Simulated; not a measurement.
## Single-point calculation, with input and output: LaNi4Au

System: LaNi4Au (6 atoms in the cell).
Method: DFT, PBE, plane waves, PAW, no spin polarisation.

The structure derives from a Materials Project entry.

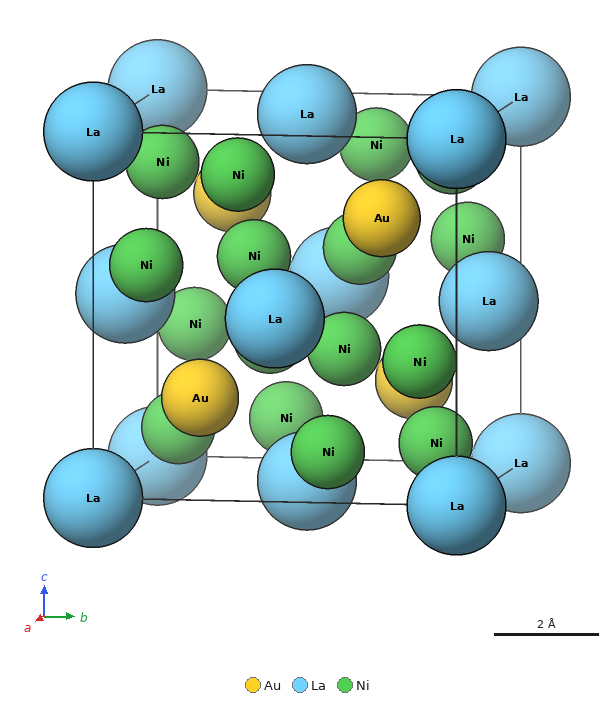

Fig. 1: The input geometry (spheres-only view of the cell 4 times as large as that of the calculation, set on its symmetry axes, seen slightly off an axis). An atom can appear more than once, as a periodic image.

The input
```yaml
crystal:
  lattice:
    - [0.0, 3.5708288034, 3.5708288034]
    - [3.5708288034, 0.0, 3.5708288034]
    - [3.5708288034, 3.5708288034, 0.0]
  atoms:
    - { symbol: Au, position: [0.25, 0.25, 0.25] }
    - { symbol: La, position: [0.0, 0.0, 0.0] }
    - { symbol: Ni, position: [0.6239270608, 0.1282188175, 0.6239270608] }
    - { symbol: Ni, position: [0.6239270608, 0.6239270608, 0.1282188175] }
    - { symbol: Ni, position: [0.6239270608, 0.6239270608, 0.6239270608] }
    - { symbol: Ni, position: [0.1282188175, 0.6239270608, 0.6239270608] }
basis:
  ecutwfc: 420
  precision: f64
  ecutrho_ratio: 4
kpoints:
  mp_grid: { grid: [8, 8, 8] }
hamiltonian:
  xc: pbe
scf:
  occupations: { method: gaussian, width: 0.05 }
  eigensolver: { kind: davidson }
output:
  forces: true
  eigenvalues: true
  stress: true
```

Command:
```bash
dft run input.yaml --threads 8 --pin off --max-ram 14336MiB --backend cpu --events-out ev --progress --plain --runs-dir out
```

Log
```
Engine: dft, aarch64-unknown-linux-gnu
Pseudopotentials: kind: paw
Pseudopotential: Au, paw, valence charge 19, recommended cutoff 420 eV (normal), Au.paw
Pseudopotential: La, paw, valence charge 11, recommended cutoff 420 eV (normal), La.paw
Pseudopotential: Ni, paw, valence charge 18, recommended cutoff 420 eV (normal), Ni.paw
Functional definition: PBE
  parameter kappa = 0.804
  parameter beta = 0.06672455060314922
  exchange = pbe_x(kappa = kappa, mu = beta*pi^2/3)
  correlation = pbe_c(beta = beta)
Crystal: 6 atoms, lattice volume = 91.062 Å³
Basis set: ecut = 420 eV, 1807 PW (Γ), exchange–correlation on 72×72×72 points (8 copies of the dense FFT grid, shifted against one another)
Bands: 62, of which v1, the nominal top of the filled ones, is band 51 counted from 1 (50 counted from 0)
Symmetry: 24 space group operations
Space group: F-43m (ITA 216), of the structure as read, at distance tolerance 4.5e-5 Å
k-points: 29 of 512 (time reversal used)
Non-local potential: Au, projectors of the file, l = 0: 3, l = 1: 2, l = 2: 2, l = 3: 1
Non-local potential: La, projectors of the file, l = 0: 3, l = 1: 2, l = 2: 2, l = 3: 3
Non-local potential: Ni, projectors of the file, l = 0: 3, l = 1: 2, l = 2: 3, l = 3: 1
PAW form: soft (Blöchl's): semilocal exchange-correlation on the pseudo side does not see the compensation charge
PAW one-centre angular grid: Au, 590 points (default); XC on 64 Gauss nodes
PAW one-centre angular grid: La, 590 points (default); XC on 64 Gauss nodes
PAW one-centre angular grid: Ni, 590 points (default); XC on 64 Gauss nodes
Initial density: superposition of atomic densities (neutral atoms: chi_scale 0, normalization atom), corrected by the library's trained network
Initial wavefunctions: pseudopotential atomic-orbital guess
Functional: x = pbe(κ = 0.804, μ = 0.2195149727645171), c = pbe(β = 0.06672455060314922)
SCF iter   1: F=—  HF=-42759.933320 eV  |F-HF|=—  |Δ(HF+E_count)|=         —  Δρ=5.87e-3  dr2=1.47e-2  ethr=1.77e-3  ⟨swp⟩=5.2  Hψ=7846  notcnv=0
preconditioner: auto → Kerker (q_TF=auto, 2.780 Å⁻¹)  [metal: Δε(μ)=0.024 eV  Ē_g=6.262 eV  σ=0.050 eV  W_gap=0.27  n_scr=26 (ndim 8)  ℏωp=30.1 eV  f_vac=0.000  D(μ)=7.58/eV (n_scr^D=88)]
SCF iter   2: F=—  HF=-42759.934964 eV  |F-HF|=—  |Δ(HF+E_count)|=   1.64e-3  Δρ=3.34e-3  dr2=7.69e-3  ethr=1.44e-5  ⟨swp⟩=5.6  Hψ=5420  notcnv=0  defer=10
SCF iter   3: F=—  HF=-42759.934093 eV  |F-HF|=—  |Δ(HF+E_count)|=   8.72e-4  Δρ=1.34e-3  dr2=1.02e-3  ethr=7.54e-6  ⟨swp⟩=3.4  Hψ=3417  notcnv=0  defer=2
SCF iter   4: F=—  HF=-42759.933951 eV  |F-HF|=—  |Δ(HF+E_count)|=   1.42e-4  Δρ=5.01e-4  dr2=1.65e-4  ethr=9.99e-7  ⟨swp⟩=4.0  Hψ=4202  notcnv=0
SCF iter   5: F=—  HF=-42759.933936 eV  |F-HF|=—  |Δ(HF+E_count)|=   1.48e-5  Δρ=1.83e-4  dr2=3.24e-5  ethr=1.61e-7  ⟨swp⟩=3.0  Hψ=3359  notcnv=0
iter 6 solved again at ethr=1.90e-9 eV; its pass at ethr=3.18e-8 eV (dr2=1.94e-6 eV) is discarded
SCF iter   6: F=—  HF=-42759.933929 eV  |F-HF|=—  |Δ(HF+E_count)|=   7.34e-6  Δρ=5.34e-5  dr2=1.89e-6  ethr=1.90e-9  ⟨swp⟩=4.0  Hψ=8421  notcnv=0
SCF iter   7: F=—  HF=-42759.933929 eV  |F-HF|=—  |Δ(HF+E_count)|=   2.60e-7  Δρ=4.12e-5  dr2=1.39e-6  ethr=1.85e-9  ⟨swp⟩=2.5  Hψ=3296  notcnv=0
SCF iter   8: F=—  HF=-42759.933929 eV  |F-HF|=—  |Δ(HF+E_count)|=   1.22e-7  Δρ=1.53e-5  dr2=1.58e-7  ethr=1.36e-9  ⟨swp⟩=2.1  Hψ=3280  notcnv=0
SCF iter   9: F=-42759.933929 eV  HF=-42759.933929 eV  |F-HF|=5.27e-9  |Δ(HF+E_count)|=   8.66e-9  Δρ=1.91e-6  dr2=6.21e-9  ethr=1.55e-10  ⟨swp⟩=4.0  Hψ=4011  notcnv=0
SCF 1 converged in 9 iterations: F = -42759.933929 eV  dr2 = 6.21e-9
  Residual-converged pass: ⟨swp⟩=3.5  Hψ=4604  notcnv=0  max |occ|·‖R‖ = 6.7e-6 eV (tolerance 6.7e-6 eV)  dr2=7.01e-9  dr2_onsite=2.53e-9  max |Δocc| = 1.8e-10
  greatest PAW one-centre occupation: 1.001 electrons in one spin orbital (limit 2), on the Ni atom at site 4 (counted from 0), in its partial waves of l = 1
```

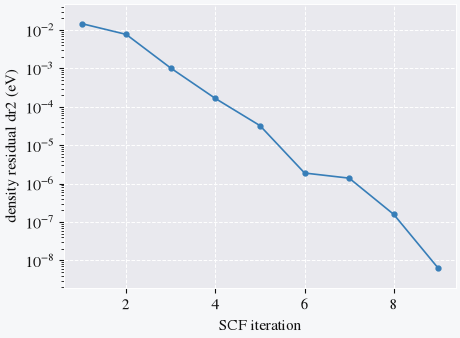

Fig. 2: Convergence of the self-consistent field: density residual dr2 against the SCF iteration. The residual falls at every step.

```
SCF converged after 9 iterations
Free energy (F): -42759.933929 eV
Harris-Foulkes:  -42759.933929 eV  (|F-HF|=5.27e-9)
Internal energy: -42759.924350 eV  (E = F + TS)
E sigma→0 (E₀):  -42759.929140 eV
Entropy (-TS):   -0.009579 eV (-1.596 meV/atom)
Fermi energy:    16.528664 eV
--- Per-component energies (eV) ---
  E_band       = -1460.194000
  E_kinetic    = 1933.785283
  E_local      = -18470.639822  (includes V_loc(G=0)·N_el)
  E_nonlocal   = 2722.959339
  E_hartree    = 7881.522639
  E_xc         = -706.722372
  E_vxc        = -860.317812  (∫ρ·V_xc dr)
  E_paw        = -21654.023944  (= ΣΔE_a)
  E_vpaw       = -2549.025466  (= ΣTr[D̂ρ^β])
  E_aug_tail   = 0.003293  (compensation charges beyond the density's cutoff)
  E_ewald      = -14466.808766
  E_smearing   = -0.009579  (= −TS)
  E_closure    = -0.000000  (closes the sum)
  Σ components = -42759.933929   (vs F -42759.933929, Δ=0.00e0)
--- Forces (eV/Å), atoms counted from 1 ---
  atom   1  Au    -0.00000000     0.00000000     0.00000000
  atom   2  La    -0.00000000    -0.00000000     0.00000000
  atom   3  Ni     0.00042903    -0.00042903     0.00042903
  atom   4  Ni     0.00042903     0.00042903    -0.00042903
  atom   5  Ni    -0.00042903    -0.00042903    -0.00042903
  atom   6  Ni    -0.00042903     0.00042903     0.00042903
  max |Σ_I F_I| component: 1.57e-16 eV/Å
--- Stress (GPa, compression-positive) ---
       -0.007718      -0.000000       0.000000
        0.000000      -0.007718      -0.000000
        0.000000      -0.000000      -0.007718
  P = ⅓ Tr σ = -0.0077 GPa (-0.077 kbar)
--- Band table (eV; the first three rows and the last of 29) ---
  k-point 0: bands = ["-88.6733", "-86.0250", "-86.0063", "-86.0063", "-86.0063", "-46.6731", "-46.5444", "-46.5444", "-46.5444", "-46.3613", "-46.3613", "-46.3460", "-46.3460", "-46.3460", "-46.3067", "-46.3067", "-46.3067", "-40.1016", "-40.1016", "-40.1016", "-14.6103", "1.3728", "1.3728", "1.3728", "9.2851", "12.3444", "12.3444", "12.3554", "12.3554", "12.3554", "12.9712", "14.0292", "14.0292", "14.0292", "14.4813", "14.4813", "14.4813", "14.5002", "14.5002", "15.9403", "15.9403", "15.9403", "15.9817", "15.9817", "16.0148", "16.0148", "16.0148", "16.8683", "16.8683", "16.8683", "17.0350", "17.0350", "17.0350", "17.0548", "19.0505", "19.0505", "19.5182", "20.0361", "20.0361", "20.0361", "20.2116", "20.2116"]
  k-point 1: bands = ["-88.6733", "-86.0245", "-86.0068", "-86.0063", "-86.0063", "-46.6693", "-46.5471", "-46.5438", "-46.5438", "-46.3605", "-46.3605", "-46.3471", "-46.3455", "-46.3455", "-46.3085", "-46.3085", "-46.3067", "-40.1016", "-40.1016", "-40.1016", "-14.6089", "1.3455", "1.3724", "1.3724", "9.4882", "12.1724", "12.1724", "12.3731", "12.5153", "12.5153", "12.9595", "13.8126", "14.0268", "14.0268", "14.4739", "14.4739", "14.5096", "14.6365", "14.6365", "15.8230", "15.8677", "15.8677", "15.9684", "15.9684", "16.0062", "16.0665", "16.0665", "16.4165", "16.5608", "16.5608", "16.8682", "17.1864", "17.1864", "17.5440", "19.1551", "19.1551", "19.4586", "20.0676", "20.0676", "20.2226", "20.2268", "20.2268"]
  k-point 2: bands = ["-88.6733", "-86.0231", "-86.0082", "-86.0063", "-86.0063", "-46.6591", "-46.5546", "-46.5425", "-46.5425", "-46.3584", "-46.3584", "-46.3500", "-46.3440", "-46.3440", "-46.3134", "-46.3134", "-46.3067", "-40.1016", "-40.1016", "-40.1016", "-14.6057", "1.2830", "1.3713", "1.3713", "10.0377", "12.0696", "12.0696", "12.3019", "12.5764", "12.5764", "12.8292", "13.6959", "14.0761", "14.0761", "14.4741", "14.5000", "14.5000", "14.8975", "14.8975", "15.5093", "15.7293", "15.7293", "15.8339", "15.8339", "15.8661", "15.9858", "16.0673", "16.0673", "16.2652", "16.2652", "16.8681", "17.3723", "17.3723", "17.5722", "19.3812", "19.3812", "19.7804", "20.1341", "20.1341", "20.2489", "20.2642", "20.2642"]
  k-point 28: bands = ["-88.6733", "-86.0168", "-86.0145", "-86.0063", "-86.0063", "-46.6122", "-46.5996", "-46.5372", "-46.5372", "-46.3577", "-46.3564", "-46.3454", "-46.3437", "-46.3323", "-46.3281", "-46.3191", "-46.3188", "-40.1016", "-40.1016", "-40.1016", "-14.5982", "1.2743", "1.2791", "1.3392", "11.4009", "11.6974", "12.1318", "12.3311", "12.3450", "12.5276", "13.5335", "13.5474", "13.9878", "14.2971", "14.5146", "14.5280", "14.8044", "14.9634", "14.9790", "15.0718", "15.1494", "15.2946", "15.4475", "15.6824", "15.7880", "15.8017", "15.9282", "15.9977", "16.0892", "16.2039", "16.3342", "16.5174", "16.9755", "18.8058", "19.7581", "20.0246", "20.1356", "20.1812", "20.2727", "20.2889", "20.4547", "20.4776"]
```

Results in brief

| quantity | value |
| --- | --- |
| outcome | converged |
| space group (tolerance 0.01 Å) | F-43m (216) |
| electrons treated | 102 |
| free energy | −42759.9339 eV |
| Fermi energy | 16.529 eV |
| gap on the k-point mesh | none (metallic) |
| pressure | −0.01 GPa |
| largest force (length of the vector) | 0.001 eV/Å |
| hardware | 8 threads of Arm Neoverse V1, 24 GiB of memory available, shared host |
| wall time | 5.2 s (CPU time 39 s) |
| peak memory | 0.64 GiB |

Notes

Settings chosen away from the usual ones: scf.eigensolver.kind set to davidson; basis.precision set to f64; basis.ecutrho_ratio set to 4. The run has no spin polarisation, so a magnetic state may lie lower. Spin–orbit coupling is left out, which matters for Au.
